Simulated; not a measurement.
# GaAs: band edges against volume

How do the gap and the masses of GaAs follow its volume? The cell was relaxed beforehand at this level; its volume lies 0.6 % over that of the starting entry.

Main program and level: unnamed code; DFT r2SCAN, spin-orbit coupling, plane waves, PAW; PAW set soft_1.

## 1. Starting point

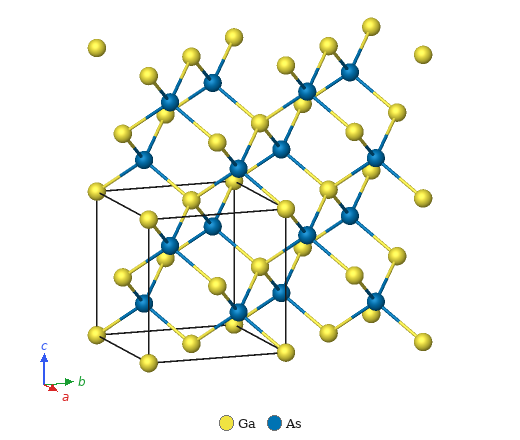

The cell as given, slightly off an axis (gallium yellow, arsenic blue). 1×2×2 cells are drawn. This picture shows the conventional cell, with its axes. Bonds to atoms that aren't drawn are left out. Some periodic images of atoms are drawn too.

## 2. Tight relaxation

The runs that follow take small differences, which need a base closer to rest than an ordinary relaxation gives.

input.yaml reads:

```yaml
crystal:
  lattice:
    - [0.0, 2.8324762587, 2.8324762587]
    - [2.8324762587, 0.0, 2.8324762587]
    - [2.8324762587, 2.8324762587, 0.0]
  atoms:
    - { symbol: Ga, position: [0.0, 0.0, 0.0] }
    - { symbol: As, position: [0.75, 0.75, 0.75] }
kpoints:
  mp_grid: { grid: [6, 6, 6] }
hamiltonian:
  xc: r2scan
  pseudopotentials: { kind: paw_fr, paw: { folder: soft_1 } }
scf:
  occupations: { method: fixed }
output:
  forces: true
  stress: true
  eigenvalues: true
magnetization:
  noncollinear: true
  spin_orbit: true
relax:
  adjacent_minimum: "off"
  f_tol: 0.001
  max_steps: 60
  cell: { stress_tol: 0.01 }
```

Launch:

```console
$ dft run input.yaml --threads 4 --pin off --max-ram 9216MiB --backend cpu --events-out ev --progress --plain --runs-dir out
```

Numbers of over 12 decimals in the logs are rounded to 6 here.

What it wrote:

```text
Engine: dft, x86_64-unknown-linux-gnu
Pseudopotentials: kind: paw_fr
Pseudopotential: Ga, paw, valence charge 13, recommended cutoff 500 eV (meta_gga), soft_1/Ga.paw
Pseudopotential: As, paw, valence charge 15, recommended cutoff 500 eV (meta_gga), soft_1/As.paw
Functional definition: r2SCAN
  parameter k0 = 0.174
  parameter k1 = 0.065
  parameter a1 = 4.9479
[...]
F+E_penalty+E_count = -8650.27554974 eV   max|allowed force component| = 4.626e-18 eV/Å   (the final SCF, on the basis selected at the relaxed cell)
  cell:  # Å, volume = 45.4495 Å³
    - [0.0, 2.8324762587, 2.8324762587]
    - [2.8324762587, 0.0, 2.8324762587]
    - [2.8324762587, 2.8324762587, 0.0]
  atoms:
    - { symbol: Ga, position: [0.0, 0.0, 0.0] }
    - { symbol: As, position: [0.75, 0.75, 0.75] }
[key lines of the parts left out:]
SCF converged after 7 iterations
Magnetization: |M| = 0.0000 μB,  M = (+0.0000, +0.0000, +0.0000) μB
Free energy (F): -8650.275550 eV
Fermi energy:    7.709442 eV
P = ⅓ Tr σ = 0.0018 GPa (0.018 kbar)
```

It took 19 s on 4 threads of Intel Xeon at 2.50GHz (Skylake/Cascade Lake), shared host; peak memory 0.74 GiB.

Little changed from the start: no atom moved by 0.005 Å and no cell edge by 0.1 %.

This step gave:

```
free energy                         : -8650.2755 eV
pressure                            : 0.001844 GPa
energy per atom                     : -4325.1378 eV
volume per atom                     : 22.72 Å³/atom
VBM k                               : 0, 0, 0
CBM k                               : 0, 0, 0
gap on the ground-state mesh        : 0.8659 eV
direct gap on the ground-state mesh : 0.8659 eV
```

## 3. Cell, V/V0 = 1

A single point: the atoms stay put, and the electrons are solved self-consistently.

The unstrained member of the series.

input.yaml, as its differences from that of step 2:

```diff
@@ -14,3 +14,3 @@
 scf:
-  occupations: { method: fixed }
+  occupations: { method: gaussian, width: 0.02 }
 output:
@@ -22,6 +22 @@
   spin_orbit: true
-relax:
-  adjacent_minimum: "off"
-  f_tol: 0.001
-  max_steps: 60
-  cell: { stress_tol: 0.01 }
```

What it wrote:

```text
[...]
Crystal: 2 atoms, lattice volume = 45.449 Å³
Basis set: ecut = 500 eV, 1139 PW (Γ), exchange–correlation on 120×120×120 points (64 copies of the dense FFT grid, shifted against one another)
Bands: 36, of which v1, the nominal top of the filled ones, is band 28 counted from 1 (27 counted from 0)
[...]
k-point 0: bands = [... 24 lower, 7.7096, 7.7096, 7.7096, 7.7096, 8.5754, 8.5754, 11.5277, 11.5277, ... 4 higher]
  k-point 1: bands = [... 24 lower, 7.1090, 7.1090, 7.3153, 7.3186, 9.6038, 9.6038, 12.1519, 12.1519, ... 4 higher]
  k-point 2: bands = [... 24 lower, 6.5469, 6.5469, 6.7480, 6.7507, 9.1801, 9.1801, 12.6050, 12.6050, ... 4 higher]
  k-point 15: bands = [... 24 lower, 4.1203, 4.2279, 4.3253, 4.3590, 11.1967, 11.2340, 11.3607, 11.4423, ... 4 higher]
[key lines of the parts left out:]
SCF converged after 7 iterations
Magnetization: |M| = 0.0000 μB,  M = (+0.0000, +0.0000, +0.0000) μB
Free energy (F): -8650.275550 eV
Fermi energy:    8.142629 eV
P = ⅓ Tr σ = 0.0021 GPa (0.021 kbar)
```

Wall time 10 s (4 threads); peak memory 0.7 GiB; 29 s of CPU time.

The pressure is 0.00 GPa.

The run ends at a pressure of 0.00 GPa.

## 4. Band edges, V/V0 = 1

Central differences along 13 directions give the curvature at each extremum. Two step lengths are used, which the caption names.

input.yaml, the sections that differ from step 3:

```yaml
scf:
  occupations: { method: gaussian, width: 0.01 }
  n_extra_bands: 16
output:
  eigenvalues: true
  eigenstates:
    kpoints:
      - [0.0, 0.0, 0.0]
      - [0.0, 0.003606421, 0.003606421]
      - [0.003606421, 0.0, 0.003606421]
      - [0.003606421, 0.003606421, 0.0]
      - [0.002550125, 0.002550125, 0.005100249]
      - [-0.002550125, 0.002550125, 0.0]
      - [0.002550125, 0.005100249, 0.002550125]
      - [-0.002550125, 0.0, 0.002550125]
      [... 204 more points cut here ...]
checkpoint:
  read: start.run
  write: ck
  compress: false
  write_wavefunctions: false
  write_every: 100000
# crystal, kpoints, hamiltonian, magnetization: as in step 3
```

What it wrote:

```text
[...]
Crystal: 2 atoms, lattice volume = 45.449 Å³
Basis set: ecut = 500 eV, 1139 PW (Γ), exchange–correlation on 120×120×120 points (64 copies of the dense FFT grid, shifted against one another)
Bands: 44, of which v1, the nominal top of the filled ones, is band 28 counted from 1 (27 counted from 0)
Symmetry: 24 space group operations + 24 with time reversal
[...]
k-point 0: bands = [... 24 lower, 7.7095, 7.7095, 7.7095, 7.7095, 8.5753, 8.5753, 11.5278, 11.5278, ... 12 higher]
  k-point 1: bands = [... 24 lower, 7.1089, 7.1089, 7.3151, 7.3185, 9.6038, 9.6038, 12.1519, 12.1519, ... 12 higher]
  k-point 2: bands = [... 24 lower, 6.5468, 6.5468, 6.7479, 6.7506, 9.1801, 9.1801, 12.6050, 12.6050, ... 12 higher]
  k-point 15: bands = [... 24 lower, 4.1202, 4.2279, 4.3252, 4.3590, 11.1967, 11.2340, 11.3607, 11.4423, ... 12 higher]
[key lines of the parts left out:]
SCF converged after 3 iterations
Magnetization: |M| = 0.0000 μB,  M = (+0.0000, +0.0000, +0.0000) μB
Free energy (F): -8650.275550 eV
Fermi energy:    8.142439 eV
```

Run time: 45 s. Hardware: 4 threads; peak memory 0.94 GiB.

Principal masses from central differences at 0.008 and 0.03 1/Å; none where several bands meet, where no mass tensor could be fitted or where the gap at the point is too small for a parabola. Band extrema:

| band | point | k1 | k2 | k3 | valleys in the zone | degeneracy | E - E_VBM (eV) | direct gap there (eV) | m1 (m_e) | m2 (m_e) | m3 (m_e) | DOS mass of one valley (m_e) | conductivity mass (m_e) | non-parabolicity (1/eV) |
| --- | --- | --- | --- | --- | --- | --- | --- | --- | --- | --- | --- | --- | --- | --- |
| conduction | Γ | 0 | 0 | 0 | 1 | 2 | 0.8659 | 0.8659 | 0.0501 | 0.0501 | 0.0501 | 0.0501 | 0.0501 | 1.2 |
| conduction | L | 0 | 0 | -0.5 | 4 | 2 | 1.251 | 2.435 | 0.109 | 0.109 | 1.71 | 0.274 | 0.159 | 0.32 |
| conduction | Γ-X 0.85 | 0 | 0.4245 | 0.4245 | 6 | 2 | 1.605 | 4.329 | 0.215 | 0.215 | 1.02 | 0.361 | 0.292 | - |
| valence | Γ | 0 | 0 | 0 | 1 | 4 | 0 | 0.8659 | - | - | - | - | - | - |

The gap is 0.866 eV.

## 5. Cell, V/V0 = 0.98

The volume is imposed; shape and ions relax where symmetry leaves them free.

The cell differs from the one that the last finished run ended in (a 4.006 → 3.979 Å, b 4.006 → 3.979 Å, c 4.006 → 3.979 Å).

input.yaml, the sections that differ from step 4:

```yaml
crystal:
  lattice:
    - [0.0, 2.8134657781, 2.8134657781]
    - [2.8134657781, 0.0, 2.8134657781]
    - [2.8134657781, 2.8134657781, 0.0]
  atoms:
    - { symbol: Ga, position: [0.0, 0.0, 0.0] }
    - { symbol: As, position: [0.75, 0.75, 0.75] }
scf:
  occupations: { method: gaussian, width: 0.02 }
output:
  forces: true
  stress: true
  eigenvalues: true
# kpoints, hamiltonian, magnetization: as in step 4
# checkpoint: removed
```

What it wrote:

```text
[...]
Crystal: 2 atoms, lattice volume = 44.540 Å³
Basis set: ecut = 500 eV, 1139 PW (Γ), exchange–correlation on 120×120×120 points (64 copies of the dense FFT grid, shifted against one another)
Bands: 36, of which v1, the nominal top of the filled ones, is band 28 counted from 1 (27 counted from 0)
[...]
k-point 0: bands = [... 24 lower, 7.9820, 7.9820, 7.9820, 7.9820, 9.0105, 9.0105, 11.8041, 11.8041, ... 4 higher]
  k-point 1: bands = [... 24 lower, 7.3678, 7.3678, 7.5755, 7.5789, 9.9690, 9.9690, 12.4423, 12.4423, ... 4 higher]
  k-point 2: bands = [... 24 lower, 6.7911, 6.7911, 6.9938, 6.9966, 9.5182, 9.5182, 12.8929, 12.8929, ... 4 higher]
  k-point 15: bands = [... 24 lower, 4.2997, 4.4071, 4.5040, 4.5388, 11.4703, 11.5064, 11.6711, 11.7510, ... 4 higher]
[key lines of the parts left out:]
SCF converged after 7 iterations
Magnetization: |M| = 0.0000 μB,  M = (+0.0000, +0.0000, +0.0000) μB
Free energy (F): -8650.271280 eV
Fermi energy:    8.496405 eV
P = ⅓ Tr σ = 1.5434 GPa (15.434 kbar)
```

It took 8.7 s on 4 threads; peak memory 0.7 GiB; 27 s of CPU time.

The pressure is 1.54 GPa.

The run ends at a pressure of 1.54 GPa.

## 6. Band edges, V/V0 = 0.98

input.yaml, the sections that differ from step 5:

```yaml
scf:
  occupations: { method: gaussian, width: 0.01 }
  n_extra_bands: 16
output:
  eigenvalues: true
  eigenstates:
    kpoints:
      - [0.0, 0.0, 0.0]
      - [0.0, 0.003582216, 0.003582216]
      - [0.003582216, 0.0, 0.003582216]
      - [0.003582216, 0.003582216, 0.0]
      - [0.002533009, 0.002533009, 0.005066018]
      - [-0.002533009, 0.002533009, 0.0]
      - [0.002533009, 0.005066018, 0.002533009]
      - [-0.002533009, 0.0, 0.002533009]
      [... 151 more points cut here ...]
checkpoint:
  read: start.run
  write: ck
  compress: false
  write_wavefunctions: false
  write_every: 100000
# crystal, kpoints, hamiltonian, magnetization: as in step 5
```

What it wrote:

```text
[...]
Crystal: 2 atoms, lattice volume = 44.540 Å³
Basis set: ecut = 500 eV, 1139 PW (Γ), exchange–correlation on 120×120×120 points (64 copies of the dense FFT grid, shifted against one another)
Bands: 44, of which v1, the nominal top of the filled ones, is band 28 counted from 1 (27 counted from 0)
Symmetry: 24 space group operations + 24 with time reversal
[...]
k-point 0: bands = [... 24 lower, 7.9818, 7.9818, 7.9818, 7.9818, 9.0105, 9.0105, 11.8041, 11.8041, ... 12 higher]
  k-point 1: bands = [... 24 lower, 7.3677, 7.3677, 7.5753, 7.5788, 9.9689, 9.9689, 12.4424, 12.4424, ... 12 higher]
  k-point 2: bands = [... 24 lower, 6.7910, 6.7910, 6.9936, 6.9965, 9.5182, 9.5182, 12.8929, 12.8929, ... 12 higher]
  k-point 15: bands = [... 24 lower, 4.2996, 4.4070, 4.5039, 4.5387, 11.4703, 11.5064, 11.6710, 11.7509, ... 12 higher]
[key lines of the parts left out:]
SCF converged after 3 iterations
Magnetization: |M| = 0.0000 μB,  M = (+0.0000, +0.0000, +0.0000) μB
Free energy (F): -8650.271280 eV
Fermi energy:    8.496203 eV
```

Run time: 36 s. Hardware: 4 threads; peak memory 0.84 GiB; 2.2 min of CPU time.

Principal masses from central differences at 0.008 and 0.03 1/Å; none where several bands meet, where no mass tensor could be fitted or where the gap at the point is too small for a parabola. Band extrema:

| band | point | k1 | k2 | k3 | valleys in the zone | degeneracy | E - E_VBM (eV) | direct gap there (eV) | m1 (m_e) | m2 (m_e) | m3 (m_e) | DOS mass of one valley (m_e) | conductivity mass (m_e) | non-parabolicity (1/eV) |
| --- | --- | --- | --- | --- | --- | --- | --- | --- | --- | --- | --- | --- | --- | --- |
| conduction | Γ | 0 | 0 | 0 | 1 | 2 | 1.029 | 1.029 | 0.0576 | 0.0576 | 0.0576 | 0.0576 | 0.0576 | 1 |
| conduction | L | 0 | 0.5 | 0 | 4 | 2 | 1.313 | 2.529 | 0.11 | 0.11 | 1.71 | 0.275 | 0.16 | 0.39 |
| valence | Γ | 0 | 0 | 0 | 1 | 4 | 0 | 1.029 | - | - | - | - | - | - |

The gap is 1.029 eV, +163 meV against the first member of the series.

## 7. Cell, V/V0 = 1.02

The cell differs from the one that the last finished run ended in (a 3.979 → 4.032 Å, b 3.979 → 4.032 Å, c 3.979 → 4.032 Å).

input.yaml, the sections that differ from step 6:

```yaml
crystal:
  lattice:
    - [0.0, 2.8512349263, 2.8512349263]
    - [2.8512349263, 0.0, 2.8512349263]
    - [2.8512349263, 2.8512349263, 0.0]
  atoms:
    - { symbol: Ga, position: [0.0, 0.0, 0.0] }
    - { symbol: As, position: [0.75, 0.75, 0.75] }
scf:
  occupations: { method: gaussian, width: 0.02 }
output:
  forces: true
  stress: true
  eigenvalues: true
# kpoints, hamiltonian, magnetization: as in step 6
# checkpoint: removed
```

What it wrote:

```text
[...]
Crystal: 2 atoms, lattice volume = 46.358 Å³
Basis set: ecut = 500 eV, 1243 PW (Γ), exchange–correlation on 120×120×120 points (64 copies of the dense FFT grid, shifted against one another)
Bands: 36, of which v1, the nominal top of the filled ones, is band 28 counted from 1 (27 counted from 0)
[...]
k-point 0: bands = [... 24 lower, 7.4483, 7.4483, 7.4483, 7.4483, 8.1565, 8.1565, 11.2615, 11.2615, ... 4 higher]
  k-point 1: bands = [... 24 lower, 6.8607, 6.8607, 7.0657, 7.0688, 9.2521, 9.2521, 11.8721, 11.8721, ... 4 higher]
  k-point 2: bands = [... 24 lower, 6.3127, 6.3127, 6.5122, 6.5148, 8.8550, 8.8550, 12.3275, 12.3275, ... 4 higher]
  k-point 15: bands = [... 24 lower, 3.9480, 4.0559, 4.1535, 4.1863, 10.9326, 10.9717, 11.0607, 11.1433, ... 4 higher]
[key lines of the parts left out:]
SCF converged after 7 iterations
Magnetization: |M| = 0.0000 μB,  M = (+0.0000, +0.0000, +0.0000) μB
Free energy (F): -8650.271602 eV
Fermi energy:    7.802622 eV
P = ⅓ Tr σ = -1.3759 GPa (-13.759 kbar)
```

Wall time 9.7 s (4 threads); peak memory 0.72 GiB; 31 s of CPU time.

The pressure is -1.38 GPa.

The run ends at a pressure of -1.38 GPa.

## 8. Band edges, V/V0 = 1.02

input.yaml, the sections that differ from step 7:

```yaml
scf:
  occupations: { method: gaussian, width: 0.01 }
  n_extra_bands: 16
output:
  eigenvalues: true
  eigenstates:
    kpoints:
      - [0.0, 0.0, 0.0]
      - [0.0, 0.003630305, 0.003630305]
      - [0.003630305, 0.0, 0.003630305]
      - [0.003630305, 0.003630305, 0.0]
      - [0.002567013, 0.002567013, 0.005134027]
      - [-0.002567013, 0.002567013, 0.0]
      - [0.002567013, 0.005134027, 0.002567013]
      - [-0.002567013, 0.0, 0.002567013]
      [... 151 more points cut here ...]
checkpoint:
  read: start.run
  write: ck
  compress: false
  write_wavefunctions: false
  write_every: 100000
# crystal, kpoints, hamiltonian, magnetization: as in step 7
```

What it wrote:

```text
[...]
Crystal: 2 atoms, lattice volume = 46.358 Å³
Basis set: ecut = 500 eV, 1243 PW (Γ), exchange–correlation on 120×120×120 points (64 copies of the dense FFT grid, shifted against one another)
Bands: 44, of which v1, the nominal top of the filled ones, is band 28 counted from 1 (27 counted from 0)
Symmetry: 24 space group operations + 24 with time reversal
[...]
k-point 0: bands = [... 24 lower, 7.4482, 7.4482, 7.4482, 7.4482, 8.1565, 8.1565, 11.2615, 11.2615, ... 12 higher]
  k-point 1: bands = [... 24 lower, 6.8606, 6.8606, 7.0656, 7.0687, 9.2520, 9.2520, 11.8722, 11.8722, ... 12 higher]
  k-point 2: bands = [... 24 lower, 6.3126, 6.3126, 6.5121, 6.5147, 8.8550, 8.8550, 12.3275, 12.3275, ... 12 higher]
  k-point 15: bands = [... 24 lower, 3.9479, 4.0559, 4.1535, 4.1863, 10.9326, 10.9717, 11.0606, 11.1433, ... 12 higher]
[key lines of the parts left out:]
SCF converged after 3 iterations
Magnetization: |M| = 0.0000 μB,  M = (+0.0000, +0.0000, +0.0000) μB
Free energy (F): -8650.271602 eV
Fermi energy:    7.802406 eV
```

The job ended after 38 s (4 threads; peak memory 0.86 GiB).

Principal masses from central differences at 0.008 and 0.03 1/Å; none where several bands meet, where no mass tensor could be fitted or where the gap at the point is too small for a parabola. Band extrema:

| band | point | k1 | k2 | k3 | valleys in the zone | degeneracy | E - E_VBM (eV) | direct gap there (eV) | m1 (m_e) | m2 (m_e) | m3 (m_e) | DOS mass of one valley (m_e) | conductivity mass (m_e) | non-parabolicity (1/eV) |
| --- | --- | --- | --- | --- | --- | --- | --- | --- | --- | --- | --- | --- | --- | --- |
| conduction | Γ | 0 | 0 | 0 | 1 | 2 | 0.7083 | 0.7083 | 0.0425 | 0.0425 | 0.0425 | 0.0425 | 0.0425 | 1.4 |
| conduction | L | 0 | 0.5 | 0 | 4 | 2 | 1.19 | 2.345 | 0.108 | 0.108 | 1.7 | 0.271 | 0.157 | 0.41 |
| valence | Γ | 0 | 0 | 0 | 1 | 4 | 0 | 0.7083 | - | - | - | - | - | - |

The gap is 0.708 eV, -158 meV against the first member of the series.

## 9. Cell, V/V0 = 0.96

The cell differs from the one that the last finished run ended in (a 4.032 → 3.952 Å, b 4.032 → 3.952 Å, c 4.032 → 3.952 Å).

input.yaml, the sections that differ from step 8:

```yaml
crystal:
  lattice:
    - [0.0, 2.7941948598, 2.7941948598]
    - [2.7941948598, 0.0, 2.7941948598]
    - [2.7941948598, 2.7941948598, 0.0]
  atoms:
    - { symbol: Ga, position: [0.0, 0.0, 0.0] }
    - { symbol: As, position: [0.75, 0.75, 0.75] }
scf:
  occupations: { method: gaussian, width: 0.02 }
output:
  forces: true
  stress: true
  eigenvalues: true
# kpoints, hamiltonian, magnetization: as in step 8
# checkpoint: removed
```

What it wrote:

```text
[...]
Crystal: 2 atoms, lattice volume = 43.631 Å³
Basis set: ecut = 500 eV, 1067 PW (Γ), exchange–correlation on 120×120×120 points (64 copies of the dense FFT grid, shifted against one another)
Bands: 36, of which v1, the nominal top of the filled ones, is band 28 counted from 1 (27 counted from 0)
[...]
k-point 1: bands = [... 24 lower, 7.6376, 7.6376, 7.8467, 7.8503, 10.3478, 10.3478, 12.7443, 12.7443, ... 4 higher]
  k-point 2: bands = [... 24 lower, 7.0457, 7.0457, 7.2500, 7.2530, 9.8701, 9.8701, 13.1918, 13.1918, ... 4 higher]
  k-point 15: bands = [... 24 lower, 4.4866, 4.5937, 4.6900, 4.7258, 11.7542, 11.7895, 11.9920, 12.0699, ... 4 higher]
[key lines of the parts left out:]
SCF converged after 8 iterations
Magnetization: |M| = 0.0000 μB,  M = (+0.0000, +0.0000, +0.0000) μB
Free energy (F): -8650.257722 eV
Fermi energy:    8.864692 eV
P = ⅓ Tr σ = 3.2659 GPa (32.659 kbar)
```

Run time: 9.5 s. Hardware: 4 threads; peak memory 0.71 GiB.

The pressure is 3.27 GPa.

The run ends at a pressure of 3.27 GPa.

(Continued in part 2 of 3.)

[Launcher and loader lines and one remark on files are left out of these logs.]

[Logs are printed without paths, hosts, clocks, repeated set-up lines and the standing remarks that a program may print on its own settings, such as how far it seeks lower states.]

[Hosts, paths, dates, database ids (printed as entryN), source tags and the programs' standing remarks are cut or masked in the printed files.]
